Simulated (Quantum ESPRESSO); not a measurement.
# SnS: valence-band photoemission, part 3 of 16

Wanted: projected DOS of SnS, weighted into photoemission and X-ray emission spectra, at several levels of theory.

What experiments report for this system:
- Spin–orbit splitting, Sn 3d core-level splitting (3d3/2 - 3d5/2): 8.5 eV (XPS, Al Kalpha; single crystal exfoliated in UHV; 300 K; atomic-like core-level splitting, not a band splitting). “Linear dichroism of the optical properties of SnS and SnSe van der Waals crystals”, 2024, arxiv:2409.17412.

Quantum ESPRESSO 7.5; DFT, PBEsol, plane waves, ultrasoft GBRV pseudopotentials, scalar-relativistic (the session's first sound run).

So far. Step 2 (The base run: self-consistent run): At this level the gap is 0.79 eV on the k-mesh of the self-consistent run, which can miss the band edges.

## (4) Projected DOS and spectra

projwfc.x splits the states by atom and shell, which the spectra need, since each shell has its own cross section.

Input file projwfc.in:

```
&projwfc
  prefix = 'pes'
  outdir = './tmp'
  filpdos = 'pes'
  ngauss = 0
  degauss = 0.00735
  DeltaE = 0.05
  Emin = -21.48
  Emax = 20.52
/
```

Started as:

```console
$ OMP_NUM_THREADS=1 mpirun -n 4 projwfc.x -nk 4 -in projwfc.in > projwfc.out
```

What it wrote:

```text
[banner, memory and clock lines left out]
Program PROJWFC v.7.5 starts

          URL

     ./tmp/pes.save/

     IMPORTANT: XC functional enforced from input :
     Exchange-correlation= PBESOL
                           (   1   4  10   8   0   0   0)
     Any further DFT definition will be discarded
     Please, verify this is what you really want

     G-vector sticks info

     Gaussian broadening (read from input): ngauss,degauss=   0    0.007350

     Calling projwave ....

  Problem Sizes
  natomwfc =           52
  nbnd     =           60
  nkstot   =           90
  npwx     =         5608
  nkb      =          144

     Atomic states used for projection
     (read from pseudopotential files):

     state #   1: atom   1 (Sn ), wfc  1 (l=2 m= 1)
     state #   2: atom   1 (Sn ), wfc  1 (l=2 m= 2)
     state #   3: atom   1 (Sn ), wfc  1 (l=2 m= 3)
     state #   4: atom   1 (Sn ), wfc  1 (l=2 m= 4)
     state #   5: atom   1 (Sn ), wfc  1 (l=2 m= 5)
     state #   6: atom   1 (Sn ), wfc  2 (l=0 m= 1)
     state #   7: atom   1 (Sn ), wfc  3 (l=1 m= 1)
     state #   8: atom   1 (Sn ), wfc  3 (l=1 m= 2)
     state #   9: atom   1 (Sn ), wfc  3 (l=1 m= 3)
     state #  10: atom   2 (Sn ), wfc  1 (l=2 m= 1)
     state #  11: atom   2 (Sn ), wfc  1 (l=2 m= 2)
     state #  12: atom   2 (Sn ), wfc  1 (l=2 m= 3)
     state #  13: atom   2 (Sn ), wfc  1 (l=2 m= 4)
     state #  14: atom   2 (Sn ), wfc  1 (l=2 m= 5)
     state #  15: atom   2 (Sn ), wfc  2 (l=0 m= 1)
     state #  16: atom   2 (Sn ), wfc  3 (l=1 m= 1)
[...]
state #  29: atom   4 (Sn ), wfc  1 (l=2 m= 2)
     state #  30: atom   4 (Sn ), wfc  1 (l=2 m= 3)
     state #  31: atom   4 (Sn ), wfc  1 (l=2 m= 4)
     state #  32: atom   4 (Sn ), wfc  1 (l=2 m= 5)
     state #  33: atom   4 (Sn ), wfc  2 (l=0 m= 1)
     state #  34: atom   4 (Sn ), wfc  3 (l=1 m= 1)
     state #  35: atom   4 (Sn ), wfc  3 (l=1 m= 2)
     state #  36: atom   4 (Sn ), wfc  3 (l=1 m= 3)
     state #  37: atom   5 (S  ), wfc  1 (l=0 m= 1)
     state #  38: atom   5 (S  ), wfc  2 (l=1 m= 1)
     state #  39: atom   5 (S  ), wfc  2 (l=1 m= 2)
     state #  40: atom   5 (S  ), wfc  2 (l=1 m= 3)
     state #  41: atom   6 (S  ), wfc  1 (l=0 m= 1)
     state #  42: atom   6 (S  ), wfc  2 (l=1 m= 1)
     state #  43: atom   6 (S  ), wfc  2 (l=1 m= 2)
     state #  44: atom   6 (S  ), wfc  2 (l=1 m= 3)
     state #  45: atom   7 (S  ), wfc  1 (l=0 m= 1)
     state #  46: atom   7 (S  ), wfc  2 (l=1 m= 1)
     state #  47: atom   7 (S  ), wfc  2 (l=1 m= 2)
     state #  48: atom   7 (S  ), wfc  2 (l=1 m= 3)
     state #  49: atom   8 (S  ), wfc  1 (l=0 m= 1)
     state #  50: atom   8 (S  ), wfc  2 (l=1 m= 1)
     state #  51: atom   8 (S  ), wfc  2 (l=1 m= 2)
     state #  52: atom   8 (S  ), wfc  2 (l=1 m= 3)

 k =   0.0000000000  0.0000000000  0.0000000000
==== e(   1) =   -13.03701 eV ====
     psi = 0.212*[#   4]+0.212*[#  13]+0.212*[#  22]+0.212*[#  31]+0.034*[#   2]
          +0.034*[#  11]+0.034*[#  20]+0.034*[#  29]+0.001*[#   1]+0.001*[#  10]
          +0.001*[#  19]+0.001*[#  28]+0.001*[#  37]+0.001*[#  41]+0.001*[#  45]
          +0.001*[#  49]
    |psi|^2 = 1.000
==== e(   2) =   -13.01764 eV ====
     psi = 0.126*[#   4]+0.126*[#  13]+0.126*[#  22]+0.126*[#  31]+0.065*[#   2]
          +0.065*[#  11]+0.065*[#  20]+0.065*[#  29]+0.057*[#   1]+0.057*[#  10]
          +0.057*[#  19]+0.057*[#  28]
    |psi|^2 = 1.000
==== e(   3) =   -13.01388 eV ====
     psi = 0.197*[#   4]+0.197*[#  13]+0.197*[#  22]+0.197*[#  31]+0.035*[#   1]
          +0.035*[#  10]+0.035*[#  19]+0.035*[#  28]+0.017*[#   2]+0.017*[#  11]
          +0.017*[#  20]+0.017*[#  29]
    |psi|^2 = 1.000
==== e(   4) =   -13.00513 eV ====
     psi = 0.125*[#   1]+0.125*[#  10]+0.125*[#  19]+0.125*[#  28]+0.079*[#   4]
          +0.079*[#  13]+0.079*[#  22]+0.079*[#  31]+0.046*[#   2]+0.046*[#  11]
          +0.046*[#  20]+0.046*[#  29]
    |psi|^2 = 1.000
==== e(   5) =   -13.00206 eV ====
     psi = 0.226*[#   3]+0.226*[#  12]+0.226*[#  21]+0.226*[#  30]+0.023*[#   5]
          +0.023*[#  14]+0.023*[#  23]+0.023*[#  32]
    |psi|^2 = 1.000
==== e(   6) =   -12.99661 eV ====
     psi = 0.217*[#   3]+0.217*[#  12]+0.217*[#  21]+0.217*[#  30]+0.032*[#   5]
          +0.032*[#  14]+0.032*[#  23]+0.032*[#  32]
    |psi|^2 = 1.000
==== e(   7) =   -12.99635 eV ====
     psi = 0.243*[#   3]+0.243*[#  12]+0.243*[#  21]+0.243*[#  30]+0.007*[#   5]
          +0.007*[#  14]+0.007*[#  23]+0.007*[#  32]
    |psi|^2 = 1.000
==== e(   8) =   -12.99204 eV ====
     psi = 0.168*[#   1]+0.168*[#  10]+0.168*[#  19]+0.168*[#  28]+0.080*[#   4]
          +0.080*[#  13]+0.080*[#  22]+0.080*[#  31]+0.001*[#  37]+0.001*[#  41]
          +0.001*[#  45]+0.001*[#  49]
    |psi|^2 = 1.000
==== e(   9) =   -12.99036 eV ====
     psi = 0.180*[#   3]+0.180*[#  12]+0.180*[#  21]+0.180*[#  30]+0.070*[#   5]
          +0.070*[#  14]+0.070*[#  23]+0.070*[#  32]
    |psi|^2 = 1.000
==== e(  10) =   -12.98857 eV ====
     psi = 0.236*[#   1]+0.236*[#  10]+0.236*[#  19]+0.236*[#  28]+0.014*[#   2]
          +0.014*[#  11]+0.014*[#  20]+0.014*[#  29]
    |psi|^2 = 1.000
==== e(  11) =   -12.98708 eV ====
     psi = 0.180*[#   5]+0.180*[#  14]+0.180*[#  23]+0.180*[#  32]+0.070*[#   3]
          +0.070*[#  12]+0.070*[#  21]+0.070*[#  30]
    |psi|^2 = 1.000
==== e(  12) =   -12.97442 eV ====
     psi = 0.243*[#   5]+0.243*[#  14]+0.243*[#  23]+0.243*[#  32]+0.007*[#   3]
          +0.007*[#  12]+0.007*[#  21]+0.007*[#  30]
    |psi|^2 = 1.000
==== e(  13) =   -12.97208 eV ====
     psi = 0.201*[#   1]+0.201*[#  10]+0.201*[#  19]+0.201*[#  28]+0.030*[#   2]
          +0.030*[#  11]+0.030*[#  20]+0.030*[#  29]+0.019*[#   4]+0.019*[#  13]
          +0.019*[#  22]+0.019*[#  31]
    |psi|^2 = 1.000
==== e(  14) =   -12.96801 eV ====
     psi = 0.148*[#   4]+0.148*[#  13]+0.148*[#  22]+0.148*[#  31]+0.101*[#   1]
          +0.101*[#  10]+0.101*[#  19]+0.101*[#  28]
    |psi|^2 = 1.000
==== e(  15) =   -12.94479 eV ====
     psi = 0.201*[#   2]+0.201*[#  11]+0.201*[#  20]+0.201*[#  29]+0.036*[#   4]
          +0.036*[#  13]+0.036*[#  22]+0.036*[#  31]+0.012*[#   1]+0.012*[#  10]
          +0.012*[#  19]+0.012*[#  28]
    |psi|^2 = 1.000
==== e(  16) =   -12.94429 eV ====
     psi = 0.184*[#   2]+0.184*[#  11]+0.184*[#  20]+0.184*[#  29]+0.042*[#   4]
          +0.042*[#  13]+0.042*[#  22]+0.042*[#  31]+0.024*[#   1]+0.024*[#  10]
          +0.024*[#  19]+0.024*[#  28]
    |psi|^2 = 1.000
[...]
+0.024*[#  10]+0.024*[#  19]+0.024*[#  28]+0.023*[#   4]+0.023*[#  13]
          +0.023*[#  22]+0.023*[#  31]
[...]
+0.001*[#   4]+0.001*[#  13]+0.001*[#  22]+0.001*[#  31]
[...]
+0.002*[#  31]
[...]
+0.003*[#   7]+0.003*[#  16]+0.003*[#  25]+0.003*[#  34]
[...]
+0.002*[#   7]+0.002*[#  16]+0.002*[#  25]+0.002*[#  34]
[...]
+0.003*[#  51]
[...]
+0.068*[#  18]+0.068*[#  27]+0.068*[#  36]
[...]
+0.056*[#  18]+0.056*[#  27]+0.056*[#  36]
[...]
+0.051*[#  18]+0.051*[#  27]+0.051*[#  36]
[...]
+0.001*[#  49]
[...]
+0.032*[#  18]+0.032*[#  27]+0.032*[#  36]
[...]
+0.002*[#  37]+0.002*[#  41]+0.002*[#  45]+0.002*[#  49]
[...]
+0.002*[#  39]+0.002*[#  43]+0.002*[#  47]+0.002*[#  51]
[...]
+0.012*[#   6]+0.012*[#  15]+0.012*[#  24]+0.012*[#  33]
[...]
+0.012*[#  51]
[...]
+0.050*[#  44]+0.050*[#  48]+0.050*[#  52]
[...]
+0.001*[#  25]+0.001*[#  34]
[...]
+0.060*[#  44]+0.060*[#  48]+0.060*[#  52]
[...]
+0.001*[#  37]+0.001*[#  41]+0.001*[#  45]+0.001*[#  49]
[...]
+0.001*[#  38]+0.001*[#  42]+0.001*[#  46]+0.001*[#  50]
[...]
+0.003*[#  51]
[...]
+0.001*[#  49]
[...]
k =   0.0000000000  0.0000000000  0.3230272266
[...]
+0.001*[#  49]
[...]
+0.054*[#  19]+0.054*[#  28]
[...]
+0.019*[#  20]+0.019*[#  29]
[...]
+0.049*[#  20]+0.049*[#  29]
[...]
+0.005*[#  22]+0.005*[#  31]
[...]
+0.029*[#  22]+0.029*[#  31]
[...]
+0.002*[#  20]+0.002*[#  29]
[...]
+0.001*[#  38]+0.001*[#  42]+0.001*[#  46]+0.001*[#  50]
[...]
+0.001*[#   4]+0.001*[#  13]+0.001*[#  22]+0.001*[#  31]
[...]
+0.001*[#  31]
[...]
+0.004*[#   8]+0.004*[#  17]+0.004*[#  26]+0.004*[#  35]
[...]
+0.001*[#   7]+0.001*[#  16]+0.001*[#  25]+0.001*[#  34]
[...]
+0.006*[#  39]+0.006*[#  43]+0.006*[#  47]+0.006*[#  51]
[...]
+0.008*[#   7]+0.008*[#  16]+0.008*[#  25]+0.008*[#  34]
[...]
+0.005*[#   7]+0.005*[#  16]+0.005*[#  25]+0.005*[#  34]
[...]
+0.001*[#   6]+0.001*[#  15]+0.001*[#  24]+0.001*[#  33]
[...]
+0.003*[#  50]
[...]
k =   0.0000000000  0.0000000000  0.6460544532
[...]
+0.001*[#  49]
[...]
psi = 0.002*[#   9]+0.002*[#  18]+0.002*[#  27]+0.002*[#  36]
[...]
+0.001*[#  33]
[...]
k =   0.0000000000  0.0000000000  0.9690816797
[...]
+0.003*[#  50]
[...]
psi = 0.002*[#   9]+0.002*[#  18]+0.002*[#  27]+0.002*[#  36]
[...]
+0.002*[#  50]
[...]
psi = 0.003*[#   9]+0.003*[#  18]+0.003*[#  27]+0.003*[#  36]
[...]
k =   0.0000000000  0.0000000000 -1.2921089063
[...]
+0.007*[#  34]
[...]
+0.007*[#  34]
[...]
+0.027*[#  44]+0.027*[#  48]+0.027*[#  52]
[...]
+0.027*[#  44]+0.027*[#  48]+0.027*[#  52]
[...]
+0.026*[#  44]+0.026*[#  48]+0.026*[#  52]
[...]
+0.026*[#  44]+0.026*[#  48]+0.026*[#  52]
[...]
psi = 0.002*[#   9]+0.002*[#  18]+0.002*[#  27]+0.002*[#  36]
[...]
psi = 0.002*[#   9]+0.002*[#  18]+0.002*[#  27]+0.002*[#  36]
[...]
k =   0.0000000000  0.2809129671  0.0000000000
[...]
+0.013*[#  30]
[...]
+0.002*[#  31]
[...]
+0.020*[#  32]
[...]
+0.088*[#  14]+0.088*[#  23]+0.088*[#  32]+0.
[... cut ...]
[...]
+0.007*[#  26]+0.007*[#  35]
[...]
+0.007*[#  26]+0.007*[#  35]
[...]
+0.007*[#  26]+0.007*[#  35]
[...]
+0.007*[#  26]+0.007*[#  35]
[...]
+0.004*[#  15]+0.004*[#  24]+0.004*[#  33]
[...]
+0.004*[#  15]+0.004*[#  24]+0.004*[#  33]
[...]
+0.004*[#  15]+0.004*[#  24]+0.004*[#  33]
[...]
+0.004*[#  15]+0.004*[#  24]+0.004*[#  33]
[...]
+0.006*[#  45]+0.006*[#  49]
[...]
+0.006*[#  45]+0.006*[#  49]
[...]
+0.006*[#  45]+0.006*[#  49]
[...]
+0.006*[#  45]+0.006*[#  49]
[...]
+0.001*[#  39]+0.001*[#  43]+0.001*[#  47]+0.001*[#  51]
[...]
+0.001*[#  39]+0.001*[#  43]+0.001*[#  47]+0.001*[#  51]
[...]
+0.001*[#  39]+0.001*[#  43]+0.001*[#  47]+0.001*[#  51]
[...]
+0.001*[#  39]+0.001*[#  43]+0.001*[#  47]+0.001*[#  51]
[...]
k =  -0.5000000000 -1.4045648357  0.6460544532
[...]
+0.001*[#  37]+0.001*[#  41]+0.001*[#  45]+0.001*[#  49]
[...]
+0.001*[#  37]+0.001*[#  41]+0.001*[#  45]+0.001*[#  49]
[...]
+0.001*[#  37]+0.001*[#  41]+0.001*[#  45]+0.001*[#  49]
[...]
+0.001*[#  37]+0.001*[#  41]+0.001*[#  45]+0.001*[#  49]
[...]
|psi|^2 = 1.000
==== e(   9) =   -12.97963 eV ====
     psi = 0.109*[#   4]+0.109*[#  13]+0.109*[#  22]+0.109*[#  31]+0.067*[#   1]
[...]
|psi|^2 = 1.000
==== e(  10) =   -12.97963 eV ====
     psi = 0.109*[#   4]+0.109*[#  13]+0.109*[#  22]+0.109*[#  31]+0.067*[#   1]
[...]
|psi|^2 = 1.000
==== e(  11) =   -12.97963 eV ====
     psi = 0.109*[#   4]+0.109*[#  13]+0.109*[#  22]+0.109*[#  31]+0.067*[#   1]
[...]
|psi|^2 = 1.000
==== e(  12) =   -12.97963 eV ====
     psi = 0.109*[#   4]+0.109*[#  13]+0.109*[#  22]+0.109*[#  31]+0.067*[#   1]
[...]
|psi|^2 = 1.000
==== e(  13) =   -12.95610 eV ====
     psi = 0.133*[#   1]+0.133*[#  10]+0.133*[#  19]+0.133*[#  28]+0.058*[#   5]
[...]
|psi|^2 = 1.000
==== e(  14) =   -12.95610 eV ====
     psi = 0.133*[#   1]+0.133*[#  10]+0.133*[#  19]+0.133*[#  28]+0.058*[#   5]
          +0.058*[#  14]+0.058*[#  23]+0.058*[#  32]+0.029*[#   2]+0.029*[#  11]
          +0.029*[#  20]+0.029*[#  29]+0.016*[#   4]+0.016*[#  13]+0.016*[#  22]
          +0.016*[#  31]+0.014*[#   3]+0.014*[#  12]+0.014*[#  21]+0.014*[#  30]

    |psi|^2 = 1.000
==== e(  15) =   -12.95610 eV ====
     psi = 0.133*[#   1]+0.133*[#  10]+0.133*[#  19]+0.133*[#  28]+0.058*[#   5]
          +0.058*[#  14]+0.058*[#  23]+0.058*[#  32]+0.029*[#   2]+0.029*[#  11]
          +0.029*[#  20]+0.029*[#  29]+0.016*[#   4]+0.016*[#  13]+0.016*[#  22]
          +0.016*[#  31]+0.014*[#   3]+0.014*[#  12]+0.014*[#  21]+0.014*[#  30]

    |psi|^2 = 1.000
==== e(  16) =   -12.95610 eV ====
     psi = 0.133*[#   1]+0.133*[#  10]+0.133*[#  19]+0.133*[#  28]+0.058*[#   5]
          +0.058*[#  14]+0.058*[#  23]+0.058*[#  32]+0.029*[#   2]+0.029*[#  11]
          +0.029*[#  20]+0.029*[#  29]+0.016*[#   4]+0.016*[#  13]+0.016*[#  22]
          +0.016*
```

Wall time 3.2 s (4 MPI ranks of Arm Neoverse V2, shared host); 13 s of CPU time.

This step gave:

```yaml
zero_of_energy: valence-band maximum
gap_from_the_dos_mesh: 0.816 eV
share_of_occupied_states_in_no_projected_shell: 0.0037 of the occupied states in the window
```

The DOS has structure finer than the step of the table below, so its rows give means over 2 eV, whole bins alone (the curve runs from -21.4 to 7.69 eV). Peaks (eV: height): total -21.1: 176; S 3p -3.2: 4.54, -2.6: 5.34, -2.1: 6.54, -0.6: 3.34; Sn 5s -7.0: 2.71, -6.6: 2.98, -5.7: 0.802, -0.5: 1.55; Sn 5p 2.0: 3.33, 3.0: 4.44, 4.0: 3.70, 4.5: 3.78; S 3s -12.2: 9.68.

DOS against E, zero at the valence-band maximum; means over each step; values in states/eV/cell:

| E (eV) | total | S 3p | Sn 5s | Sn 5p | S 3s | Sn 4d |
| --- | --- | --- | --- | --- | --- | --- |
| -20 | 4.49 | 0.00369 | 1.3e-4 | 9.0e-4 | 0.00207 | 4.47 |
| -18 | 0 | 0 | 0 | 0 | 0 | 0 |
| -16 | 0 | 0 | 0 | 0 | 0 | 0 |
| -14 | 0.850 | 0.0159 | 0.132 | 0.100 | 0.600 | 1.0e-3 |
| -12 | 3.15 | 0.0276 | 0.135 | 0.369 | 2.60 | 0.0166 |
| -10 | 0 | 0 | 0 | 0 | 0 | 0 |
| -8 | 1.79 | 0.576 | 1.06 | 0.0820 | 0.0688 | 0.00127 |
| -6 | 2.23 | 0.753 | 1.11 | 0.161 | 0.190 | 0.00177 |
| -4 | 4.41 | 2.78 | 0.180 | 1.35 | 0.0698 | 0.00658 |
| -2 | 5.64 | 3.91 | 0.472 | 1.12 | 0.0593 | 0.00932 |
| 0 | 1.95 | 1.05 | 0.486 | 0.350 | 0.0221 | 0.00148 |
| 2 | 4.09 | 0.749 | 0.210 | 2.61 | 0.215 | 0.00194 |
| 4 | 5.73 | 1.21 | 0.128 | 3.41 | 0.0872 | 0.00189 |
| 6 | 3.79 | 0.562 | 0.0374 | 1.45 | 0.0350 | 6.3e-4 |

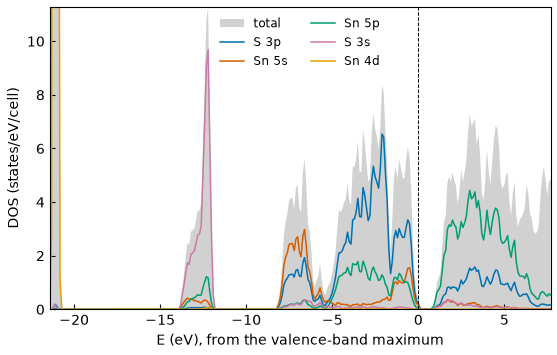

DOS, plotted against E. The peaks of deep states run off the scale.

Simulated valence spectra by photon energy, shown to 13 eV, since a deeper line would dwarf them at some energies; the 100 % can be that line's tail at the edge; this run's widths, added to any smearing of the DOS itself: Gaussian 0.2 eV, Lorentzian 0.2 eV plus 0.08 an eV of depth. Table of intensity by binding energy, zero at the valence-band maximum; values in % of the maximum within 13 eV:

| binding energy (eV) | 21.2 eV | 40.8 eV | 100 eV | 1486.7 eV | 5414.7 eV |
| --- | --- | --- | --- | --- | --- |
| -1 | 2.43 | 5.93 | 3.38 | 4.57 | 3.50 |
| 0 | 12.8 | 16.9 | 14.6 | 14.3 | 16.3 |
| 1 | 63.6 | 66.4 | 64.2 | 53.3 | 61.8 |
| 2 | 95.7 | 90.8 | 96.2 | 55.8 | 44.3 |
| 3 | 83.5 | 80.6 | 79.9 | 51.1 | 41.6 |
| 4 | 61.9 | 62.6 | 57.3 | 42.6 | 38.0 |
| 5 | 25.1 | 33.3 | 27.0 | 27.5 | 29.6 |
| 6 | 15.5 | 31.2 | 24.6 | 33.8 | 45.9 |
| 7 | 22.9 | 44.1 | 37.0 | 53.4 | 80.7 |
| 8 | 10.4 | 26.8 | 18.8 | 29.9 | 40.5 |
| 9 | 2.54 | 17.6 | 8.05 | 15.9 | 14.4 |
| 10 | 1.24 | 20.6 | 8.46 | 17.9 | 14.1 |
| 11 | 0.777 | 32.1 | 14.7 | 29.2 | 24.8 |
| 12 | - | 82.8 | 46.6 | 82.0 | 80.7 |

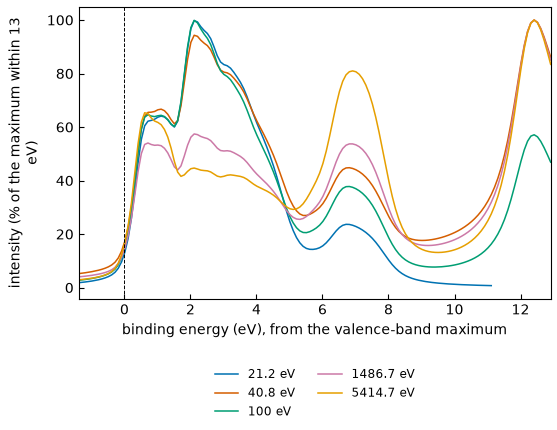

Intensity against binding energy.

Maxima picked by a test of local sharpness, so broad peaks and shoulders can be missing; peaks within 0.45 eV of a curve's cut are left out. Valence peaks, by row:

| photon energy (eV) | binding energy (eV) | height (% of the maximum within 13 eV) | main shell | its share (%) |
| --- | --- | --- | --- | --- |
| 21.2 | 6.738 | 23.68 | S 3p | 88.91 |
| 21.2 | 2.138 | 100 | S 3p | 87.68 |
| 21.2 | 1.138 | 64.11 | S 3p | 80.85 |
| 40.8 | 12.44 | 100 | S 3s | 70.33 |
| 40.8 | 6.788 | 44.84 | S 3p | 39.33 |
| 40.8 | 2.138 | 94.5 | S 3p | 77.69 |
| 40.8 | 1.088 | 66.72 | S 3p | 65.01 |
| 100 | 12.39 | 57.16 | S 3s | 85.81 |
| 100 | 6.788 | 37.82 | S 3p | 59.47 |
| 100 | 2.138 | 100 | S 3p | 93.64 |
| 100 | 1.088 | 64.41 | S 3p | 85.88 |
| 100 | 0.6882 | 64.67 | S 3p | 85.41 |
| 1487 | 12.44 | 100 | S 3s | 74.41 |
| 1487 | 6.838 | 53.75 | Sn 5s | 57.75 |
| 1487 | 2.138 | 57.5 | S 3p | 57.39 |
| 1487 | 0.6882 | 54.14 | Sn 5s | 36.77 |
| 5415 | 12.39 | 100 | S 3s | 79.47 |
| 5415 | 6.888 | 80.99 | Sn 5s | 81.41 |
| 5415 | 3.188 | 42.14 | Sn 5p | 49.01 |
| 5415 | 2.088 | 44.71 | Sn 5p | 36.17 |
| 5415 | 0.6382 | 65.64 | Sn 5s | 65.57 |

(Part 3 of 16 ends here.)

[Logs are printed without paths, hosts, clocks, repeated set-up lines and the standing remarks that a program may print on its own settings, such as how far it seeks lower states.]

[Hosts, paths, dates, database ids (printed as entryN), source tags and the programs' standing remarks are cut or masked in the printed files.]

[Maps of the electrostatic potential energy from the unnamed code leave out the sawtooth potential of an applied field or a dipole correction, so their vacuum need not be flat; work functions include it.]

[Peak lists hold at most the 14 tallest peaks of each spectrum; further lines can be left out.]
